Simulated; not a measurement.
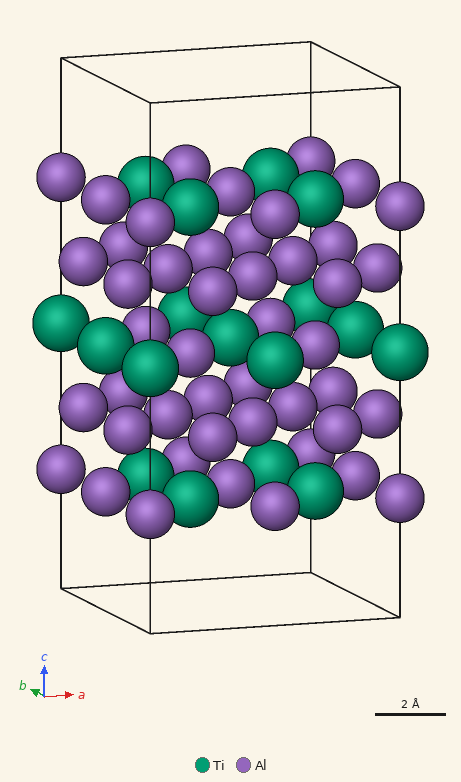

**Figure 1.** The structure (spheres-only view of the 2 × 2 repeat of the cell, with the vacuum cut short, seen slightly off an axis).

## Ti$_{3}$Al$_{7}$: single-point calculation

Ti$_{3}$Al$_{7}$ (slab, 10 atoms in the cell), computed with DFT, r2SCAN, plane waves, PAW, no spin polarisation.

The structure derives from a Materials Project entry. Figures and captions count atoms from 1; the log counts them from 0 in places.

## What the program printed
```
Engine: dft, aarch64-unknown-linux-gnu
Pseudopotentials: kind: paw
Pseudopotential: Ti, paw, valence charge 12, recommended cutoff 500 eV (meta_gga), Ti.paw
Pseudopotential: Al, paw, valence charge 3, recommended cutoff 500 eV (meta_gga), Al.paw
Functional definition: r2SCAN
  parameter k0 = 0.174
  parameter k1 = 0.065
  parameter a1 = 4.9479
  exchange = r2scan_x(k0 = k0, k1 = k1, a1 = a1)
  correlation = r2scan_c
Crystal: 10 atoms, lattice volume = 344.573 Å³
Basis set: ecut = 500 eV, 8645 PW (Γ), exchange–correlation on 120×120×720 points (64 copies of the dense FFT grid, shifted against one another)
Bands: 39, of which v1, the nominal top of the filled ones, is band 29 counted from 1 (28 counted from 0)
Symmetry: 8 space group operations
k-points: 15 of 81
Non-local potential: Ti, projectors of the file, l = 0: 3, l = 1: 2, l = 2: 3, l = 3: 1
Non-local potential: Al, projectors of the file, l = 0: 2, l = 1: 2, l = 2: 1
PAW form: soft (Blöchl's): semilocal exchange-correlation on the pseudo side does not see the compensation charge
PAW frozen core: Ti, regenerated for the run's functional (the file was generated under x = pbe(κ = 0.804, μ = 0.2195149727645171), c = pbe(β = 0.06672455060314922))
PAW frozen core: Al, regenerated for the run's functional (the file was generated under x = pbe(κ = 0.804, μ = 0.2195149727645171), c = pbe(β = 0.06672455060314922))
PAW one-centre angular grid: Ti, 590 points (default); XC on 160 Gauss nodes
PAW one-centre angular grid: Al, 302 points (default); XC on 160 Gauss nodes
Initial density: superposition of atomic densities (chi_scale 0.1, normalization cell, long waves kept (reshape's long-wave potential 0.05 eV rms))
Initial wavefunctions: pseudopotential atomic-orbital guess
Functional: x = r2scan, c = r2scan; τ floored in thin density (d = 2e-4 eV/Å³)
SCF iter   1: F=—  HF=-11298.351402 eV  |F-HF|=—  |Δ(HF+E_count)|=         —  Δρ=3.33e-2  dr2=2.81e1  dr2_τ=1.64e-1  ethr=3.10e-3  p=-0.000 e·Å  D=-7.82e-15 V/Å  ΔV_dip=0.00 eV  dr2_dipole=1.58e-6  V_vac-E_F(+/−)=7.33/7.33 eV  ⟨swp⟩=10.1  Hψ=3231  notcnv=0
efield: sawtooth ramp at fractional position 0.9800 (placed from the atoms, in the widest stretch of the axis that holds none; the zero of the levels goes with the place), width 0.0400; the density the first Hamiltonian is built on has a dipole p = -0.000 e·Å; the dipole correction subtracts the counter field D = -7.82e-15 V/Å, which shifts the + side's vacuum level by +0.00 eV against the − side's; the planar-averaged density in the ramp window peaks in size at 1.7e-6 e/Å³
preconditioner: auto → LDOS  [metal: Δε(μ)=0.019 eV  Ē_g=5.320 eV  σ=0.100 eV  W_gap=0.11  n_scr=50 (ndim 8)  ℏωp=11.5 eV  f_vac=0.432  D(μ)=9.59/eV (n_scr^D=60)  β→1.0]
SCF iter   2: F=—  HF=-11296.419463 eV  |F-HF|=—  |Δ(HF+E_count)|=    1.93e0  Δρ=1.34e-2  dr2=2.32e0  dr2_τ=4.24e-2  ethr=3.10e-3  p=0.000 e·Å  D=1.02e-4 V/Å  ΔV_dip=-0.00 eV  dr2_dipole=4.36e-6  V_vac-E_F(+/−)=5.04/5.04 eV  ⟨swp⟩=4.4  Hψ=1429  notcnv=0  defer=32
SCF iter   3: F=—  HF=-11296.598199 eV  |F-HF|=—  |Δ(HF+E_count)|=   1.79e-1  Δρ=9.23e-3  dr2=4.26e-1  dr2_τ=2.29e-2  ethr=3.10e-3  p=0.000 e·Å  D=4.23e-5 V/Å  ΔV_dip=-0.00 eV  dr2_dipole=1.20e-7  V_vac-E_F(+/−)=4.48/4.48 eV  ⟨swp⟩=2.6  Hψ=1124  notcnv=0  defer=30
SCF iter   4: F=—  HF=-11296.512552 eV  |F-HF|=—  |Δ(HF+E_count)|=   8.56e-2  Δρ=1.80e-3  dr2=1.66e-2  dr2_τ=9.08e-4  ethr=7.47e-4  p=0.000 e·Å  D=2.52e-5 V/Å  ΔV_dip=-0.00 eV  dr2_dipole=3.79e-9  V_vac-E_F(+/−)=4.31/4.31 eV  ⟨swp⟩=2.7  Hψ=1173  notcnv=0  defer=30
SCF iter   5: F=—  HF=-11296.514375 eV  |F-HF|=—  |Δ(HF+E_count)|=   1.82e-3  Δρ=8.54e-4  dr2=4.80e-3  dr2_τ=4.11e-5  ethr=2.91e-5  p=0.000 e·Å  D=6.46e-6 V/Å  ΔV_dip=-0.00 eV  dr2_dipole=5.43e-8  V_vac-E_F(+/−)=4.26/4.26 eV  ⟨swp⟩=2.5  Hψ=1150  notcnv=0  defer=30
SCF iter   6: F=—  HF=-11296.514788 eV  |F-HF|=—  |Δ(HF+E_count)|=   4.12e-4  Δρ=4.14e-4  dr2=8.81e-4  dr2_τ=2.35e-5  ethr=8.41e-6  p=0.000 e·Å  D=1.71e-8 V/Å  ΔV_dip=-0.00 eV  dr2_dipole=1.35e-10  V_vac-E_F(+/−)=4.22/4.22 eV  ⟨swp⟩=2.1  Hψ=740  notcnv=0  defer=30
SCF iter   7: F=—  HF=-11296.514826 eV  |F-HF|=—  |Δ(HF+E_count)|=   3.86e-5  Δρ=1.02e-4  dr2=6.58e-5  dr2_τ=1.85e-6  ethr=1.55e-6  p=-0.000 e·Å  D=-1.97e-6 V/Å  ΔV_dip=0.00 eV  dr2_dipole=3.30e-10  V_vac-E_F(+/−)=4.20/4.20 eV  ⟨swp⟩=2.1  Hψ=769  notcnv=0  defer=30
SCF iter   8: F=—  HF=-11296.514945 eV  |F-HF|=—  |Δ(HF+E_count)|=   1.18e-4  Δρ=2.43e-5  dr2=5.39e-6  dr2_τ=1.46e-7  ethr=1.15e-7  p=-0.000 e·Å  D=-1.24e-6 V/Å  ΔV_dip=0.00 eV  dr2_dipole=7.91e-14  V_vac-E_F(+/−)=4.21/4.21 eV  ⟨swp⟩=2.4  Hψ=974  notcnv=0  defer=30
SCF iter   9: F=—  HF=-11296.514947 eV  |F-HF|=—  |Δ(HF+E_count)|=   2.41e-6  Δρ=1.84e-5  dr2=3.24e-6  dr2_τ=3.76e-8  ethr=9.46e-9  p=-0.000 e·Å  D=-4.51e-7 V/Å  ΔV_dip=0.00 eV  dr2_dipole=1.23e-10  V_vac-E_F(+/−)=4.21/4.21 eV  ⟨swp⟩=2.7  Hψ=1018  notcnv=0  defer=30
SCF iter  10: F=—  HF=-11296.514947 eV  |F-HF|=—  |Δ(HF+E_count)|=   6.93e-8  Δρ=3.73e-6  dr2=1.32e-7  dr2_τ=3.22e-9  ethr=5.69e-9  p=-0.000 e·Å  D=-2.29e-7 V/Å  ΔV_dip=0.00 eV  dr2_dipole=9.22e-12  V_vac-E_F(+/−)=4.21/4.21 eV  ⟨swp⟩=1.9  Hψ=609  notcnv=0  defer=30
SCF iter  11: F=-11296.514947 eV  HF=-11296.514947 eV  |F-HF|=5.04e-10  |Δ(HF+E_count)|=   6.68e-8  Δρ=8.83e-7  dr2=6.91e-9  dr2_τ=1.28e-10  ethr=1.75e-10  p=-0.000 e·Å  D=-6.70e-8 V/Å  ΔV_dip=0.00 eV  dr2_dipole=4.15e-14  V_vac-E_F(+/−)=4.21/4.21 eV  ⟨swp⟩=20.2  Hψ=3226  notcnv=0
SCF 1 converged in 11 iterations: F = -11296.514947 eV  dr2 = 6.91e-9
  greatest PAW one-centre occupation: 1.001 electrons in one spin orbital (limit 2), on the Ti atom at site 8 (counted from 0), in its partial waves of l = 1
```

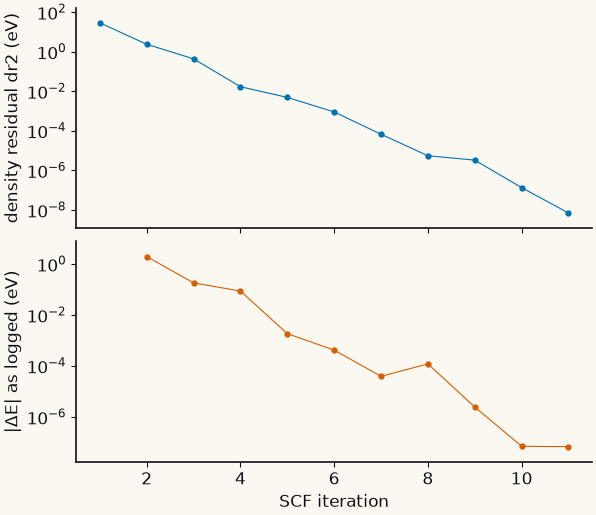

**Figure 2.** Convergence of the self-consistent field: density residual dr2 and size of the energy change against the SCF iteration. The residual falls at every step.

```
SCF converged after 11 iterations
Free energy (F): -11296.514947 eV
Harris-Foulkes:  -11296.514947 eV  (|F-HF|=5.04e-10)
Internal energy: -11296.457409 eV  (E = F + TS)
E sigma→0 (E₀):  -11296.486178 eV
Entropy (-TS):   -0.057538 eV (-5.754 meV/atom)
Fermi energy:    2.385899 eV
Dipole field:    D = 0.000000 V/Å  (p = 0.000000 e·Å, saw-weighted, corrected)
Work function:   Φ+ = 4.2088 eV   Φ− = 4.2088 eV
Levels:          The Fermi level and band energies are counted from a zero that moves with the ramp; work functions are not
--- Per-component energies (eV) ---
  E_band       = -947.996775
  E_kinetic    = 978.558497
  E_local      = -24589.736157  (includes V_loc(G=0)·N_el)
  E_nonlocal   = 96.013377
  E_hartree    = 11856.548017
  E_xc         = -534.081750
  E_vxc        = -613.703111  (∫ρ·V_xc dr)
  E_paw        = -6485.040329  (= ΣΔE_a)
  E_vpaw       = -568.108854  (= ΣTr[D̂ρ^β])
  E_aug_tail   = 0.000278  (compensation charges beyond the density's cutoff)
  E_vtau       = 35.882870  (kinetic-family band-sum trace: ∫τ·v_τ [+ j·A + Jᵃ·Aᵃ] dr)
  E_efield     = 0.000000  (sawtooth field / dipole correction)
  E_vefield    = 0.000000  (∫n·V_field dr)
  E_ewald      = 7382.461787
  E_core_change = -1.181128  (= ΣΔE_core)
  E_smearing   = -0.057538  (= −TS)
  E_closure    = -0.000000  (closes the sum)
  Σ components = -11296.514947   (vs F -11296.514947, Δ=0.00e0)
--- Forces (eV/Å), atoms counted from 1 ---
  atom   1  Ti     0.00000000     0.00000000     0.22618991
  atom   2  Al     0.00000000     0.00000000    -0.02000295
  atom   3  Al     0.00000000     0.00000000    -0.14915889
  atom   4  Al     0.00000000     0.00000000    -0.14915889
  atom   5  Ti     0.00000000     0.00000000     0.00000015
  atom   6  Al    -0.00000000     0.00000000    -0.00000017
  atom   7  Al     0.00000000     0.00000000     0.14915929
  atom   8  Al    -0.00000000     0.00000000     0.14915929
  atom   9  Ti     0.00000000     0.00000000    -0.22618998
  atom  10  Al    -0.00000000     0.00000000     0.02000263
  max |Σ_I F_I| component: 4.06e-7 eV/Å
--- Stress (GPa, compression-positive) ---
       -1.218371       0.000000       0.000000
        0.000000      -1.218371       0.000000
        0.000000       0.000000      -0.227212
  P = ⅓ Tr σ = -0.8880 GPa (-8.880 kbar)
--- Band table (eV; the first three rows and the last of 15) ---
  k-point 0: bands = ["-56.8790", "-56.8790", "-56.5193", "-32.2462", "-32.2462", "-32.0170", "-32.0170", "-32.0170", "-32.0170", "-31.7770", "-31.7770", "-31.7064", "-8.1445", "-7.3523", "-5.2860", "-3.7376", "-1.7513", "0.4023", "0.4618", "1.0536", "1.0536", "1.1747", "1.1747", "1.2249", "1.3321", "1.9779", "2.3106", "2.5754", "3.1548", "3.1548", "3.1859", "3.2277", "3.2767", "3.5094", "3.5094", "4.4828", "4.6428", "4.6428", "4.8431"]
  k-point 1: bands = ["-56.8788", "-56.8788", "-56.5191", "-32.2459", "-32.2459", "-32.0203", "-32.0203", "-32.0168", "-32.0168", "-31.7806", "-31.7768", "-31.7061", "-8.0099", "-7.2248", "-5.1537", "-3.6197", "-1.6382", "-0.4101", "-0.0609", "0.5940", "0.9420", "1.1289", "1.1926", "1.4330", "1.5108", "1.9917", "2.5840", "2.7364", "2.7773", "2.9438", "3.1108", "3.1613", "3.2197", "3.4994", "3.8503", "4.0687", "4.4802", "4.9122", "5.1211"]
  k-point 2: bands = ["-56.8784", "-56.8784", "-56.5187", "-32.2452", "-32.2452", "-32.0284", "-32.0284", "-32.0162", "-32.0162", "-31.7895", "-31.7761", "-31.7052", "-7.6097", "-6.8451", "-4.7754", "-3.3014", "-1.9378", "-1.3795", "-1.2414", "0.3068", "0.6161", "1.2172", "1.3248", "1.3881", "1.5387", "1.9565", "2.2523", "2.4048", "2.5843", "2.9564", "3.2331", "3.2416", "3.3758", "3.5871", "3.8069", "4.1153", "4.2348", "5.0765", "5.3378"]
  k-point 14: bands = ["-56.8765", "-56.8765", "-56.5167", "-32.2417", "-32.2417", "-32.0400", "-32.0400", "-32.0399", "-32.0399", "-31.8022", "-31.8021", "-31.7006", "-4.2739", "-3.5941", "-3.4935", "-2.8524", "-2.6072", "-2.4259", "-2.2809", "-1.4249", "-0.8270", "-0.2857", "-0.1370", "0.0530", "0.6271", "0.6369", "0.6598", "2.1618", "2.3321", "2.3584", "2.4375", "3.5078", "4.0087", "4.0698", "4.2229", "4.3137", "4.4853", "4.5443", "4.5606"]
```

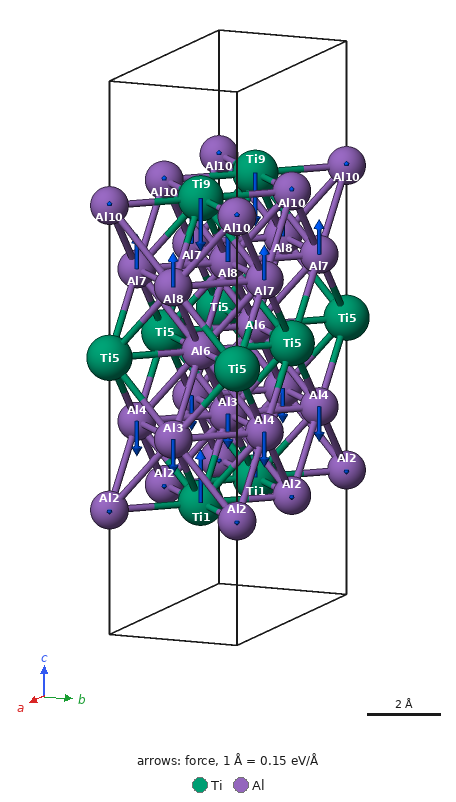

**Figure 3.** Forces on the atoms as blue arrows (ball-and-stick view of the 2 × 1 repeat of the cell, with the vacuum cut short, seen slightly off an axis; atoms are numbered from 1 in the order of the input). The largest act on Ti1, Ti9 (0.23 eV/Å); Al3, Al4, Al7, Al8 (0.15 eV/Å). The geometry is not a stationary point of this energy.

This output came from the following input.

## Input
```yaml
crystal:
  lattice:
    - [3.8240007103, 0.0, 0.0]
    - [0.0, 3.8240007103, 0.0]
    - [0.0, 0.0, 23.5638300741]
  atoms:
    - { symbol: Ti, position: [0.5, 0.5, 0.3182844205] }
    - { symbol: Al, position: [0.0, 0.0, 0.3182844205] }
    - { symbol: Al, position: [0.0, 0.5, 0.4091422103] }
    - { symbol: Al, position: [0.5, 0.0, 0.4091422103] }
    - { symbol: Ti, position: [0.0, 0.0, 0.5] }
    - { symbol: Al, position: [0.5, 0.5, 0.5] }
    - { symbol: Al, position: [0.5, 0.0, 0.5908577897] }
    - { symbol: Al, position: [0.0, 0.5, 0.5908577897] }
    - { symbol: Ti, position: [0.5, 0.5, 0.6817155795] }
    - { symbol: Al, position: [0.0, 0.0, 0.6817155795] }
basis:
  ecutwfc: 500
  ecutrho_ratio: 4
kpoints:
  mp_grid: { grid: [9, 9, 1] }
hamiltonian:
  xc: r2scan
scf:
  occupations: { method: gaussian, width: 0.1 }
  algorithm: density_mixing
  initial_density: { chi_scale: 0.1 }
output:
  forces: true
  eigenvalues: true
  stress: true
efield:
  axis: 3
  dipole_correction: true
  ramp_width: 0.04
```

Launched with:
```bash
dft run input.yaml --threads 1 --pin off --max-ram 2560MiB --backend cpu --events-out ev --progress --plain --runs-dir out
```

## Key numbers

```csv
quantity,value
outcome,converged
electrons treated,57
free energy,−11296.5149 eV
Fermi energy,2.386 eV
gap on the k-point mesh,none (metallic)
largest force (length of the vector),0.226 eV/Å
hardware,"1 thread of Arm Neoverse V1, 112 GiB of memory available, shared host"
wall time,73 s
peak memory,1.1 GiB
```

## Remarks

Settings chosen away from the usual ones: scf.algorithm set to density_mixing; scf.initial_density.chi_scale set to 0.1; basis.ecutrho_ratio set to 4.
